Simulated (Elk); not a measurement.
# Optical spectrum of CdTe, level by level, part 2 of 2

Aim: to see which settings the spectrum of CdTe depends on, and what each costs. The cell comes from an older database entry, whose edges can differ from later determinations, mostly by under a per cent.

Elk 11.2.3 (patched build); DFT, PBE, all-electron APW+lo, Dirac cores, scalar-relativistic bands, independent-particle optical response without local fields.

So far. Step 8 (Scissors of 1.5 eV): ε∞ goes from 9.74 to 6.97, at about the same cost with the bands' step included (this step alone took 1.4 s, against 1.4 s).

The database entry behind the starting cell differs from later determinations by our own check (an axis about 1.1 % short against later determinations), so it need not match the best structure at ambient conditions.

## (9) Scissors of 2 eV

The input, elk.in:

```
tasks
  121

optcomp
  1 1

xctype
  20

nempty
  12

lorbcnd
  .true.

rgkmax
  7.0

swidth
  0.0055124

wplot
  400 100 0
  0.0 0.51449

scissor
  0.073499

sppath
  './'

avec
  0.000000000000 6.056572229426 6.056572229426
  6.056572229426 0.000000000000 6.056572229426
  6.056572229426 6.056572229426 0.000000000000

atoms
  2
  'Te.in'
  1
  0.750000000000 0.750000000000 0.750000000000   0.000 0.000 0.000
  'Cd.in'
  1
  0.000000000000 0.000000000000 0.000000000000   0.000 0.000 0.000

ngridk
  9 9 9
```

The run is started by

```
$ OMP_NUM_THREADS=4 elk
```

Output:

```text
┌─────────────────────────────────┐
│ Elk code version 11.2.3 started │
└─────────────────────────────────┘

Info(readinput): the functional depends on the density's gradient
 muffin-tin radial points multiplied by    2.00000
 (not where nrmtscf is given)

┌────────────────────┐
│ Current task : 121 │
└────────────────────┘
Info(checkmt): changed muffin-tin radius of species 1 (Te) from   2.6000 to   2.5976
Info(checkmt): changed muffin-tin radius of species 2 (Cd) from   2.6000 to   2.5976

Info(findsymcrys): atomic basis shift (lattice) :
  0.2500000000      0.2500000000      0.2500000000
See GEOMETRY.OUT for new atomic positions

Info(dielectric):
 dielectric tensor written to EPSILON_ij.OUT
 optical conductivity written to SIGMA_ij.OUT
 for components
  i = 1, j = 1

┌──────────────────┐
│ Elk code stopped │
└──────────────────┘
```

Elapsed: 1.4 s, on 4 threads of Arm Neoverse V1, shared host; peak memory 0.03 GiB; 6.1 s of CPU time.

Read-outs, printed or worked out from the files:

```
electronic dielectric constant ε∞, mean over x, y and z (by symmetry where fewer were run) : 6.456
main peak of Im epsilon, first axis                                                        : 6.360 eV
```

The Im ε has structure finer than the step of the table below, so its rows give means over 0.5 eV, whole bins alone (the curve runs from 0 to 14.0 eV). Peaks (eV: height): base run 0.84: 3.29, 1.75: 4.09, 3.43: 8.82, 4.38: 15.6, 5.11: 11.3; scissors of 2 eV 2.83: 3.36, 3.75: 4.13, 5.42: 8.84, 6.37: 15.6, 7.14: 11.3.

The runs together. Im ε against photon energy; means over each step:

```csv
photon energy (eV),base run,scissors of 2 eV
0.5,0.768,0.0283
1.0,1.97,0.0622
1.5,1.88,0.112
2.0,2.93,0.221
2.5,6.35,0.890
3.0,6.92,2.05
3.5,7.76,1.94
4.0,8.49,2.98
4.5,13.5,6.39
5.0,10.3,6.95
5.5,8.78,7.78
6.0,7.11,8.51
6.5,5.80,13.5
7.0,4.00,10.3
7.5,3.25,8.79
8.0,2.24,7.12
8.5,1.70,5.82
9.0,1.56,4.01
9.5,1.32,3.26
10.0,1.15,2.25
10.5,0.932,1.71
11.0,0.983,1.57
11.5,0.950,1.32
12.0,0.638,1.15
12.5,0.715,0.937
13.0,0.783,0.986
13.5,0.713,0.954
```

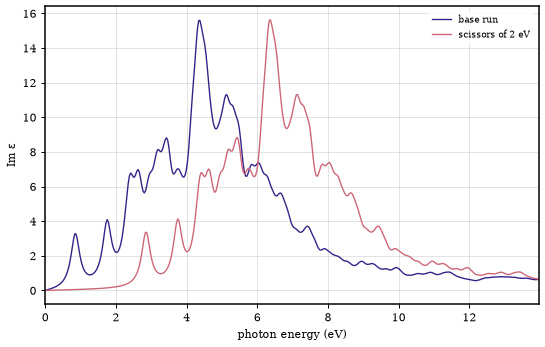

Im ε against photon energy.

ε∞ goes from 9.74 to 6.46, at about the same cost with the bands' step included (this step alone took 1.4 s, against 1.4 s).

## (10) Scissors of 3 eV

Edit elk.in of step 9 so:

```diff
@@ -26,3 +26,3 @@
 scissor
-  0.073499
+  0.110248
```

The run is started by

```
$ OMP_NUM_THREADS=4 elk
```

Output:

```text
┌─────────────────────────────────┐
│ Elk code version 11.2.3 started │
└─────────────────────────────────┘

Info(readinput): the functional depends on the density's gradient
 muffin-tin radial points multiplied by    2.00000
 (not where nrmtscf is given)

┌────────────────────┐
│ Current task : 121 │
└────────────────────┘
Info(checkmt): changed muffin-tin radius of species 1 (Te) from   2.6000 to   2.5976
Info(checkmt): changed muffin-tin radius of species 2 (Cd) from   2.6000 to   2.5976

Info(findsymcrys): atomic basis shift (lattice) :
  0.2500000000      0.2500000000      0.2500000000
See GEOMETRY.OUT for new atomic positions

Info(dielectric):
 dielectric tensor written to EPSILON_ij.OUT
 optical conductivity written to SIGMA_ij.OUT
 for components
  i = 1, j = 1

┌──────────────────┐
│ Elk code stopped │
└──────────────────┘
```

Elapsed: 1.4 s, on 4 threads; peak memory 0.03 GiB.

Read-outs, printed or worked out from the files:

* electronic dielectric constant ε∞, mean over x, y and z (by symmetry where fewer were run): 5.677
* main peak of Im epsilon, first axis: 7.359 eV

The Im ε has structure finer than the step of the table below, so its rows give means over 1 eV, whole bins alone (the curve runs from 0 to 14.0 eV). Peaks (eV: height): base run 0.8: 3.29, 1.8: 4.09, 3.4: 8.82, 4.4: 15.6, 5.1: 11.3; scissors of 3 eV 3.9: 3.40, 4.8: 4.14, 6.4: 8.84, 7.3: 15.7, 8.1: 11.3.

The runs together. Table of Im ε by photon energy; means over each step:

```
photon energy (eV)  base run  scissors of 3 eV
                 1      1.55            0.0332
                 2      3.66            0.0844
                 3      7.22             0.273
                 4      9.76              1.64
                 5      10.7              3.71
                 6      6.92              7.25
                 7      4.27              9.79
                 8      2.31              10.7
                 9      1.53              6.94
                10      1.11              4.28
                11     0.993              2.32
                12     0.701              1.53
                13     0.763              1.11
```

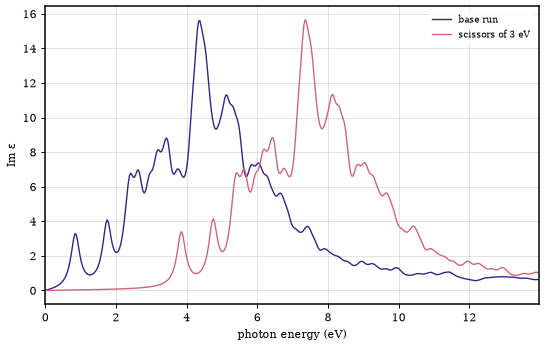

Im ε against photon energy.

ε∞ goes from 9.74 to 5.68, at about the same cost with the bands' step included (this step alone took 1.4 s, against 1.4 s).

## (11) RPA with local fields

Local fields let the induced charge screen the field inside the cell, which as a rule lowers ε, most along directions where the density is uneven.

This step: DFT, PBE, all-electron APW+lo, Dirac cores, scalar-relativistic bands, RPA, optical limit (Elk 11.2.3 (patched build)).

Edit elk.in of step 10 so:

```diff
@@ -1,3 +1,9 @@
 tasks
-  121
+  320
+
+fxctype
+  1
+
+gmaxrf
+  2.0
 
@@ -25,5 +31,2 @@
 
-scissor
-  0.110248
-
 sppath
```

The run is started by

```
$ OMP_NUM_THREADS=4 elk
```

Output:

```text
┌─────────────────────────────────┐
│ Elk code version 11.2.3 started │
└─────────────────────────────────┘

Info(readinput): the functional depends on the density's gradient
 muffin-tin radial points multiplied by    2.00000
 (not where nrmtscf is given)

┌────────────────────┐
│ Current task : 320 │
└────────────────────┘
Info(checkmt): changed muffin-tin radius of species 1 (Te) from   2.6000 to   2.5976
Info(checkmt): changed muffin-tin radius of species 2 (Cd) from   2.6000 to   2.5976

Info(findsymcrys): atomic basis shift (lattice) :
  0.2500000000      0.2500000000      0.2500000000
See GEOMETRY.OUT for new atomic positions

Info(tddftlr):
 Dielectric tensor written to EPSILON_TDDFT_ij.OUT
 Inverse written to EPSINV_TDDFT_ij.OUT
 Macroscopic part written to EPSM_TDDFT_ij.OUT
 for components
  i = 1, j = 1

 Faraday angle parameters Δδ and Δβ written to FARADAY.OUT
 MOKE Kerr angle written to KERR_TDDFT.OUT
 Magnetic linear dichroism (MLD) spectrum written to MLD.OUT

 Note that the q-vector is zero and therefore the head of the
 tensor is a 3 × 3 matrix and the wings are 3 × ngrf matrices

┌──────────────────┐
│ Elk code stopped │
└──────────────────┘
```

The job ended after 4.4 min (4 threads; peak memory 0.12 GiB; 16 min of CPU time).

This step gave:

```
electronic dielectric constant ε∞, mean over x, y and z (by symmetry where fewer were run) : 8.787
```

The runs together. The Im ε by photon energy; read off at these points:

| photon energy (eV) | base run | RPA with local fields |
| --- | --- | --- |
| 0.00 | 0 | - |
| 0.50 | 0.556 | 0.547 |
| 1.00 | 1.84 | 1.83 |
| 1.50 | 1.44 | 1.36 |
| 1.75 | 4.09 | 3.94 |
| 2.00 | 2.20 | 2.06 |
| 2.50 | 6.55 | 6.05 |
| 2.62 | 6.97 | 6.42 |
| 3.00 | 6.88 | 6.09 |
| 3.43 | 8.82 | 7.80 |
| 3.50 | 8.22 | 7.38 |
| 4.00 | 7.10 | 5.56 |
| 4.38 | 15.6 | 12.3 |
| 4.41 | 15.3 | 12.3 |
| 4.50 | 14.3 | 11.8 |
| 5.00 | 10.3 | 7.92 |
| 5.11 | 11.3 | 8.93 |
| 5.50 | 9.20 | 8.04 |
| 6.00 | 7.33 | 5.51 |
| 6.50 | 5.52 | 4.80 |
| 7.00 | 3.72 | 3.68 |
| 7.50 | 3.49 | 3.55 |
| 8.00 | 2.29 | 2.42 |
| 8.50 | 1.70 | 1.77 |
| 9.00 | 1.65 | 1.53 |
| 9.50 | 1.25 | 1.28 |
| 10.00 | 1.26 | 1.36 |
| 10.50 | 0.964 | 0.909 |
| 11.00 | 0.977 | 0.976 |
| 11.50 | 1.00 | 1.11 |
| 12.00 | 0.635 | 0.765 |
| 12.50 | 0.733 | 0.687 |
| 13.00 | 0.788 | 0.781 |
| 13.50 | 0.705 | 0.690 |

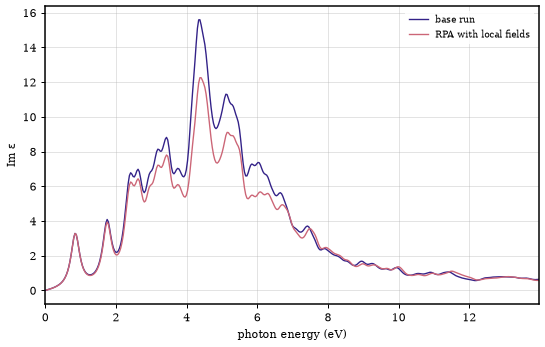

Im ε, plotted against photon energy.

ε∞ goes from 9.74 to 8.79, at 14 times the base run's time with the bands' step included (this step alone took 4.4 min, against 1.4 s).

## (12) RPA with local fields with scissors of 0.5 eV

Edit elk.in of step 11 so:

```diff
@@ -31,2 +31,5 @@
 
+scissor
+  0.018375
+
 sppath
```

The run is started by

```
$ OMP_NUM_THREADS=4 elk
```

Output:

```text
┌─────────────────────────────────┐
│ Elk code version 11.2.3 started │
└─────────────────────────────────┘

Info(readinput): the functional depends on the density's gradient
 muffin-tin radial points multiplied by    2.00000
 (not where nrmtscf is given)

┌────────────────────┐
│ Current task : 320 │
└────────────────────┘
Info(checkmt): changed muffin-tin radius of species 1 (Te) from   2.6000 to   2.5976
Info(checkmt): changed muffin-tin radius of species 2 (Cd) from   2.6000 to   2.5976

Info(findsymcrys): atomic basis shift (lattice) :
  0.2500000000      0.2500000000      0.2500000000
See GEOMETRY.OUT for new atomic positions

Info(tddftlr):
 Dielectric tensor written to EPSILON_TDDFT_ij.OUT
 Inverse written to EPSINV_TDDFT_ij.OUT
 Macroscopic part written to EPSM_TDDFT_ij.OUT
 for components
  i = 1, j = 1

 Faraday angle parameters Δδ and Δβ written to FARADAY.OUT
 MOKE Kerr angle written to KERR_TDDFT.OUT
 Magnetic linear dichroism (MLD) spectrum written to MLD.OUT

 Note that the q-vector is zero and therefore the head of the
 tensor is a 3 × 3 matrix and the wings are 3 × ngrf matrices

┌──────────────────┐
│ Elk code stopped │
└──────────────────┘
```

Wall time 4.4 min (4 threads); peak memory 0.09 GiB; 16 min of CPU time.

This step gave:

| Quantity | Value |
| --- | --- |
| electronic dielectric constant ε∞, mean over x, y and z (by symmetry where fewer were run) | 7.651 |
| main peak of Im epsilon, first axis | 4.896 eV |

The runs together. Table of Im ε by photon energy; read off at these points:

```csv
photon energy (eV),base run,RPA with local fields with scissors of 0.5 eV
0.00,0,-
0.50,0.556,0.131
1.00,1.84,0.610
1.50,1.44,1.86
1.75,4.09,0.897
2.00,2.20,1.39
2.50,6.55,2.09
2.62,6.97,2.37
3.00,6.88,6.07
3.43,8.82,5.91
3.50,8.22,6.12
4.00,7.10,7.40
4.38,15.6,5.61
4.50,14.3,5.58
4.90,9.56,12.3
5.00,10.3,11.8
5.11,11.3,10.3
5.50,9.20,7.96
6.00,7.33,8.08
6.50,5.52,5.54
7.00,3.72,4.83
7.50,3.49,3.72
8.00,2.29,3.58
8.50,1.70,2.45
9.00,1.65,1.79
9.50,1.25,1.55
10.00,1.26,1.29
10.50,0.964,1.38
11.00,0.977,0.918
11.50,1.00,0.986
12.00,0.635,1.12
12.50,0.733,0.774
13.00,0.788,0.693
13.50,0.705,0.789
```

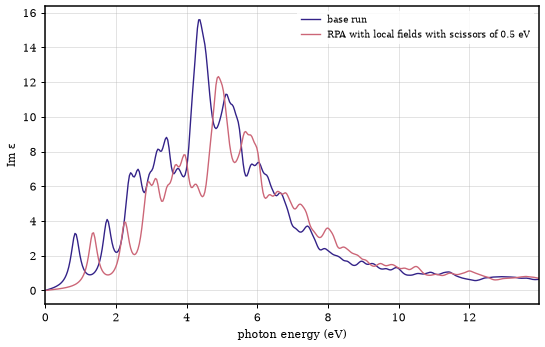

Im ε against photon energy.

ε∞ goes from 9.74 to 7.65, at 14 times the base run's time with the bands' step included (this step alone took 4.4 min, against 1.4 s). Kernel and scissors change together here, so their effects are mixed.

## (13) RPA with local fields with scissors of 1 eV

The induced potential is part of this response.

Edit elk.in of step 12 so:

```diff
@@ -32,3 +32,3 @@
 scissor
-  0.018375
+  0.036749
```

The run is started by

```
$ OMP_NUM_THREADS=4 elk
```

Output:

```text
┌─────────────────────────────────┐
│ Elk code version 11.2.3 started │
└─────────────────────────────────┘

Info(readinput): the functional depends on the density's gradient
 muffin-tin radial points multiplied by    2.00000
 (not where nrmtscf is given)

┌────────────────────┐
│ Current task : 320 │
└────────────────────┘
Info(checkmt): changed muffin-tin radius of species 1 (Te) from   2.6000 to   2.5976
Info(checkmt): changed muffin-tin radius of species 2 (Cd) from   2.6000 to   2.5976

Info(findsymcrys): atomic basis shift (lattice) :
  0.2500000000      0.2500000000      0.2500000000
See GEOMETRY.OUT for new atomic positions

Info(tddftlr):
 Dielectric tensor written to EPSILON_TDDFT_ij.OUT
 Inverse written to EPSINV_TDDFT_ij.OUT
 Macroscopic part written to EPSM_TDDFT_ij.OUT
 for components
  i = 1, j = 1

 Faraday angle parameters Δδ and Δβ written to FARADAY.OUT
 MOKE Kerr angle written to KERR_TDDFT.OUT
 Magnetic linear dichroism (MLD) spectrum written to MLD.OUT

 Note that the q-vector is zero and therefore the head of the
 tensor is a 3 × 3 matrix and the wings are 3 × ngrf matrices

┌──────────────────┐
│ Elk code stopped │
└──────────────────┘
```

It took 4.3 min on 4 threads; peak memory 0.09 GiB.

Read-outs, printed or worked out from the files:

```
electronic dielectric constant ε∞, mean over x, y and z (by symmetry where fewer were run) : 6.891
main peak of Im epsilon, first axis                                                        : 5.396 eV
```

The runs together. Im ε against photon energy; read off at these points:

```csv
photon energy (eV),base run,RPA with local fields with scissors of 1 eV
0.0,0,-
1.0,1.84,0.169
1.8,3.79,3.02
2.0,2.20,1.88
2.6,6.92,2.22
3.0,6.88,2.10
3.4,8.73,6.24
4.0,7.10,6.14
4.4,15.4,7.74
5.0,10.3,5.59
5.4,10.1,12.3
6.0,7.33,7.99
7.0,3.72,5.56
8.0,2.29,3.75
9.0,1.65,2.47
10.0,1.26,1.56
11.0,0.977,1.39
12.0,0.635,0.996
13.0,0.788,0.782
```

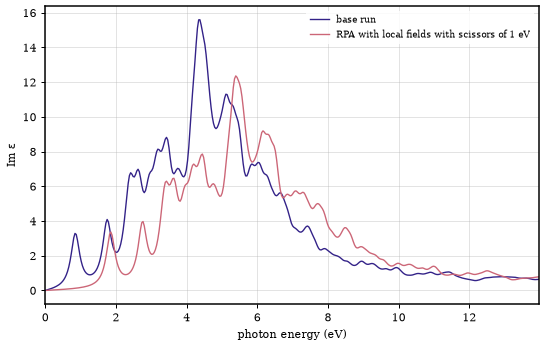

Im ε against photon energy.

ε∞ goes from 9.74 to 6.89, at 14 times the base run's time with the bands' step included (this step alone took 4.3 min, against 1.4 s). Kernel and scissors change together here, so their effects are mixed.

## (14) Runs side by side

Times include the step that made the bands; memory is that of the last step alone.

Times are for 4 threads of Arm Neoverse V1, shared host. Results by setting:

| no. | run | electronic dielectric constant ε∞, mean over x, y and z (by symmetry where fewer were run) | time | memory (GiB) |
| --- | --- | --- | --- | --- |
| 1 | independent particles | 9.742 | 20 s | 0.03 |
| 2 | scissors of 0.25 eV | 9.037 | 20 s | 0.03 |
| 3 | scissors of 0.5 eV | 8.477 | 20 s | 0.03 |
| 4 | scissors of 0.75 eV | 8.013 | 20 s | 0.03 |
| 5 | scissors of 1 eV | 7.618 | 20 s | 0.03 |
| 6 | scissors of 1.5 eV | 6.970 | 20 s | 0.03 |
| 7 | scissors of 2 eV | 6.456 | 20 s | 0.03 |
| 8 | scissors of 3 eV | 5.677 | 20 s | 0.03 |
| 9 | RPA with local fields | 8.787 | 4.7 min | 0.12 |
| 10 | RPA with local fields with scissors of 0.5 eV | 7.651 | 4.7 min | 0.09 |
| 11 | RPA with local fields with scissors of 1 eV | 6.891 | 4.6 min | 0.09 |

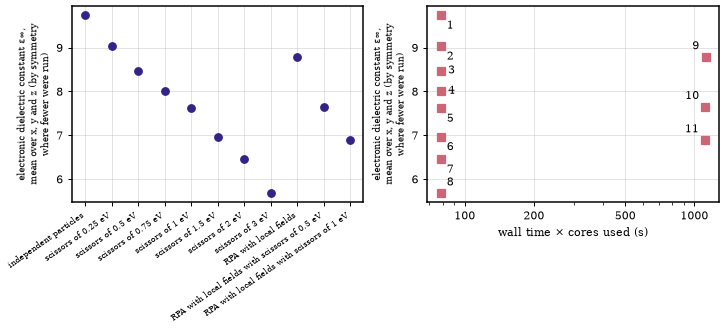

The series as plots; the last panel sets the first result against cost, with the runs numbered as in the table.

## (15) What came out

| Property | Result |
| --- | --- |
| electronic dielectric constant ε∞, mean over x, y and z (by symmetry where fewer were run) (independent particles) | 9.74 |

**Reading.** ε∞ moves most in “scissors of 3 eV” (-42 %), “scissors of 2 eV” (-34 %) and “RPA with local fields with scissors of 1 eV” (-29 %). On the mesh the gap is 0.85 eV and the least direct gap 0.85 eV. Across the runs of step 14 the electronic dielectric constant ε∞, mean over x, y and z (by symmetry where fewer were run) runs from 5.68 (scissors of 3 eV) to 9.74 (independent particles), while the wall time spans a factor of 14. In the base spectrum excitons and phonon-assisted transitions are missing, and so are local fields; PBE gaps are as a rule too small, which pulls the onset down and ε∞ up. Spin-orbit coupling is left out although heavy atoms are present. In the base run the sum runs over mesh points 0.19 Å⁻¹ apart with no interpolation, so peaks are partly noise of the mesh; over so small a direct gap single mesh points weigh heavily, so ε∞, n and their changes from run to run can be far off.

[Machine, clock and banner lines and Python warnings are left out of the logs.]

[Logs are printed without paths, hosts, clocks, repeated set-up lines and the standing remarks that a program may print on its own settings, such as how far it seeks lower states.]

[Hosts, paths, dates, database ids (printed as entryN), source tags and the programs' standing remarks are cut or masked in the printed files.]
